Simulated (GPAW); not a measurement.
# Near-edge structure at the P K edge of SrMn2P2 (P-3m1), part 3 of 3

What does one-electron theory with a core hole give for the P K edge of SrMn2P2 (P-3m1)?

GPAW 26.7.0; X-ray absorption from dipole matrix elements to empty bands, plane-wave PAW LDA.

So far. Step 4 (Spectrum with XCH, P atom 4): The total-energy difference is 2130.50 eV. The functional leaves an error in such absolute values: in the free atom LDA prices this hole 8.5 eV below PBE (computed apart), and PBE is itself good to a few eV. Step 5 (Spectrum with FCH, P atom 4): The scaled spectrum changes by 3 % r.m.s. The highest intensity below 16 eV goes from 7.7 eV (1.45) to 7.9 eV (1.45).

**6. Spectrum with HCH, P atom 4**

The holes are 6.7 Å apart. The data set carries half a charge, which charge=0 leaves uncompensated but for the background. Half a hole is Slater's transition state, a compromise that weakens the attraction. After the field has converged, empty bands are computed with the density fixed and the dipole matrix elements are summed.

Changed against the first core-hole run: core hole from full to half.

The input, xas.py:

```python
import numpy as np
from ase import Atoms
from ase.parallel import parprint, paropen
from gpaw import GPAW, PW, FermiDirac, Mixer, MixerDif, setup_paths
from gpaw.test import gen
setup_paths.insert(0, '.')
gen('P', name='hch1s', xcname='LDA', corehole=(1, 0, 0.5), write_xml=True)
from gpaw.mpi import world
world.barrier()

atoms = Atoms('Sr3Mn6P6',
    cell=[[5.77758957, 3.33569289, 0],
     [5.77758957, -3.33569289, 0],
     [0, 0, -7.125747]],
    scaled_positions=[[0, 0, 0],
     [0.33333333, 0.33333333, 0],
     [0.66666667, 0.66666667, 0],
     [0.33333333, 0.66666667, 0.387774],
     [0.66666667, 0, 0.387774],
     [0, 0.33333333, 0.387774],
     [0.33333333, 0, 0.612226],
     [0.66666667, 0.33333333, 0.612226],
     [0, 0.66666667, 0.612226],
     [0.33333333, 0.66666667, 0.705941],
     [0.66666667, 0, 0.705941],
     [0, 0.33333333, 0.705941],
     [0.33333333, 0, 0.294059],
     [0.66666667, 0.33333333, 0.294059],
     [0, 0.66666667, 0.294059]],
    magmoms=[0.0, 0.0, 0.0, 4.0, 4.0, 4.0, 4.0, 4.0, 4.0, 0.0, 0.0, 0.0, 0.0, 0.0, 0.0],
    pbc=True)
atoms.calc = calc = GPAW(legacy_gpaw=True, mode=PW(430), xc='LDA', setups={9: 'hch1s'},
    kpts={'size': (3, 3, 3), 'gamma': True}, occupations=FermiDirac(0.1),
    charge=0, mixer=MixerDif(0.05, 8, 50), maxiter=150,
    convergence={'density': 0.0001}, txt='scf.txt')
energy = atoms.get_potential_energy() + calc.get_reference_energy()
ef = calc.get_fermi_level()
out = dict(energy=energy, fermi=ef, forces=atoms.get_forces().tolist(), magmoms=atoms.get_magnetic_moments().tolist())
parprint(f'all-electron energy {energy:.4f} eV, Fermi level {ef:.4f} eV')
ev = np.array([[calc.get_eigenvalues(k, s) for k in range(len(calc.get_ibz_k_points()))] for s in range(calc.get_number_of_spins())])
out['homo'], out['lumo'], out['counts'] = ev[ev < ef].max(), ev[ev > ef].min(), sorted(set((ev < ef).sum((0, 2)).tolist()))
out['filled'] = (ev[:, 0] < ef).sum(1).tolist()

from ase.units import Ha
from gpaw.xas import dipole_matrix_elements
nb = int(calc.get_number_of_electrons() / 2) + 196
top, nb = nb, nb + 8 + nb // 12
nscf = calc.fixed_density(kpts={'size': (4, 4, 3), 'gamma': True}, nbands=nb,
    convergence={'bands': top, 'eigenstates': 1e-5}, maxiter=60, txt='nscf.txt')
cell = atoms.cell.array
ops = [cell.T @ U.T @ np.linalg.inv(cell.T) for U in nscf.wfs.kd.symmetry.op_scc]
E = np.arange(-6, 34, 0.1)
fwhm = np.interp(E, [4, 25], [0.9, 3.5])
Y, X, zero, highest = 0, 0, 1e9, 1e9
for spin in range(nscf.get_number_of_spins()):
    wfs = nscf.wfs
    A = dipole_matrix_elements(wfs.setups[9])
    eps = np.zeros((wfs.kd.nibzkpts, nb))
    d = np.zeros((3, A.shape[1], wfs.kd.nibzkpts, nb), complex)
    for kpt in wfs.kpt_u:
        if kpt.s == spin and 9 in kpt.P_ani:
            eps[kpt.k] = kpt.eps_n * Ha
            d[:, :, kpt.k] = (kpt.weight * wfs.nspins / 2) ** 0.5 * np.inner(A, kpt.P_ani[9])
    world.sum(eps)
    world.sum(d)
    T = np.einsum('amkn,bmkn->abkn', d, d.conj()).real
    T = sum(np.einsum('ai,ijkn,bj->abkn', R, T, R) for R in ops) / len(ops)
    empty = eps > ef
    zero, highest = min(zero, eps[empty].min()), min(highest, eps[:, top - 1].min())
    lines = [(eps, T, empty)] if spin == 0 else lines + [(eps, T, empty)]
for eps, T, empty in lines:
    f = np.einsum('aakn->akn', T).reshape(3, -1)
    x = eps.ravel() - zero
    w = np.interp(x, E, fwhm) / 2.35482
    g = np.exp(-0.5 * ((E[:, None] - x) / w) ** 2) / (w * (2 * np.pi) ** 0.5)
    Y = Y + (f * empty.ravel()) @ g.T
    X = X + (f * ~empty.ravel()) @ g.T
out.update(E=E.round(2).tolist(), xas=Y.tolist(), xes=X.tolist(), zero=zero, valid=highest - zero, nk=len(eps), nb=nb)
for i in range(0, len(E), 10):
    parprint(f'{E[i]:7.2f}', *(f'{v:10.3e}' for v in Y[:, i]))
import json
with paropen('out.json', 'w') as f:
    json.dump(out, f)
```

Started as:

```bash
$ OMP_NUM_THREADS=1 mpirun -n 4 gpaw python xas.py
```

Numbers of over 12 decimals in the logs are rounded to 6 here.

Output:

```text
Input parameters:
  convergence: {density: 0.0001}
  kpts: {gamma: True,
         size: (3, 3, 3)}
  maxiter: 150
  mixer: {backend: pulay,
          beta: 0.05,
          method: difference,
          nmaxold: 8,
          weight: 50}
  mode: {ecut: 430.0,
         name: pw}
  occupations: {fixmagmom: False,
                name: fermi-dirac,
                width: 0.1}
  setups: {9: hch1s}

Initialize ...

[...]
3s:      -0.734216    -0.734581
3p:      -0.397915    -0.398271
*d:                   -0.029658
*f:                    0.030072
-------------------------------
all-electron energy -502627.4809 eV, Fermi level 7.0463 eV
  -6.00  2.754e-61  2.754e-61  7.179e-61
  -5.00  6.874e-45  6.875e-45  1.928e-44
  -4.00  1.892e-31  1.893e-31  5.616e-31
  -3.00  5.912e-21  5.912e-21  1.789e-20
[...]
32.00  8.675e-06  8.675e-06  6.550e-06
  33.00  8.442e-06  8.442e-06  7.282e-06
[key lines of the parts left out:]
Converged after 22 iterations.
Dipole moment: (-0.000000, -0.046773, -0.039381) |e|*Ang
Free energy:   -127.242063
Fermi level: 7.04627
```

Run time: 9.2 min. Hardware: 4 MPI ranks of Arm Neoverse V2, shared host; peak memory 0.9 GiB.

| E (eV) | first run | this run |
| --- | --- | --- |
| -2.0 | 0.00 | 0.00 |
| -1.0 | 0.00 | 0.00 |
| 0.0 | 0.38 | 0.32 |
| 1.0 | 1.09 | 0.99 |
| 2.0 | 0.95 | 0.98 |
| 3.0 | 0.99 | 0.94 |
| 4.0 | 0.87 | 0.87 |
| 5.0 | 1.12 | 0.85 |
| 6.0 | 1.38 | 1.27 |
| 7.0 | 1.32 | 1.27 |
| 8.0 | 1.43 | 1.38 |
| 9.0 | 1.22 | 1.30 |
| 10.0 | 1.15 | 1.26 |
| 11.0 | 1.02 | 1.18 |
| 12.0 | 0.86 | 0.98 |
| 13.0 | 0.70 | 0.79 |
| 14.0 | 0.72 | 0.73 |
| 15.0 | 0.78 | 0.78 |
| 16.0 | 0.85 | 0.84 |
| 17.0 | 0.91 | 0.91 |
| 18.0 | 0.94 | 0.95 |
| 19.0 | 0.91 | 0.94 |
| 20.0 | 0.85 | 0.89 |
| 21.0 | 0.80 | 0.84 |
| 22.0 | 0.75 | 0.80 |
| 23.0 | 0.71 | 0.74 |
| 24.0 | 0.67 | 0.69 |
| 25.0 | 0.65 | 0.65 |
| 26.0 | 0.66 | 0.65 |
| 27.0 | 0.69 | 0.67 |
| 28.0 | 0.75 | 0.71 |
| 29.0 | 0.82 | 0.76 |
| 30.0 | 0.90 | 0.84 |
| 31.0 | 0.97 | 0.92 |
| 32.0 | 1.00 | 0.96 |

Against the first run the r.m.s. difference is 9 %. The highest intensity below 16 eV goes from 7.7 eV (1.45) to 8.0 eV (1.38).

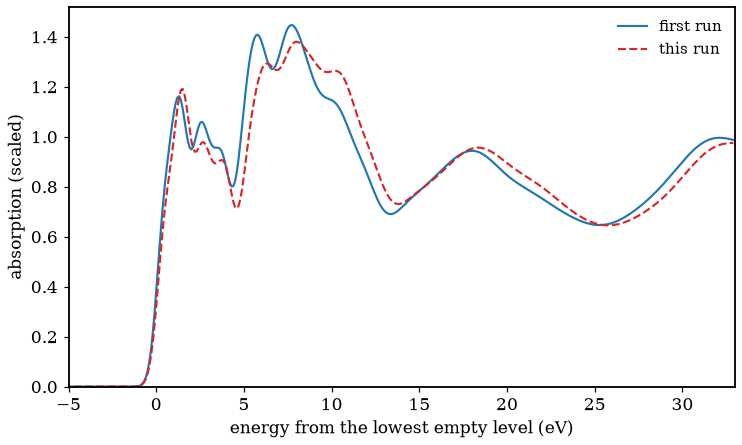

The effect of the change (core hole from full to half).

**7. Outcome**

| Property | Result |
| --- | --- |
| absorber and edge | P K, atom 4 of the ground-state input (counted from 1) |
| surroundings | 1 Mn at 2.27 Å and 3 Mn at 2.32 Å (4-fold, site symmetry 3m) |
| highest intensity below 16 eV | 7.7 eV above the zero, height 1.45 |
| photon energy of the zero (spin-polarised hole, raw) | 2130.5 eV (LDA puts this hole about 8 eV below PBE, itself good to a few eV) |

**Reading.** The P K edge of atom 4, with 1 Mn at 2.27 Å and 3 Mn at 2.32 Å (4-fold, site symmetry 3m), has its highest intensity of the first 16 eV at 7.7 eV above the zero, near 2138 eV in photon energy (LDA puts this hole about 8 eV below PBE, itself good to a few eV), 1.4 times the mean level of the first 20 eV (Gaussian full width 0.9 eV up to 4 eV, rising linearly to 3.5 eV at 25 eV). Changing the core hole to FCH alters the shape by 3 % r.m.s., so the result is insensitive to this choice. Changing the core hole from full to half alters the shape by 9 % r.m.s., a modest effect on the whole. At the P K edge of atom 4 polarisation matters most near 3.2 eV, where the curves differ by 0.8 on this scale. The hole lies in one spin channel, while the script sums the empty states of both and takes the lower zero; where the two channels are split, this blurs and shifts the curve. The spins start ferromagnetically in a simple order, which needn't be the measured one; gap and edge can depend on it. The mesh is coarse (0.29 Å⁻¹ between points), so small maxima may be mesh ripples. The structure is a computed Materials Project entry and may be a hypothetical form.

[Banner, clock and machine lines of the logs are left out without a mark of their own.]

[Logs are printed without paths, hosts, clocks, repeated set-up lines and the standing remarks that a program may print on its own settings, such as how far it seeks lower states.]

[Hosts, paths, dates, database ids (printed as entryN), source tags and the programs' standing remarks are cut or masked in the printed files.]

[Lists of maxima count a maximum above −3 eV only where it reaches 4 % of the highest in the window and stands out from its surroundings by 2 % of it (1.5 % where it reaches 55 %); shoulders and weaker maxima are passed over, and of the rest the first, up to two pre-edge ones and the few strongest are named.]
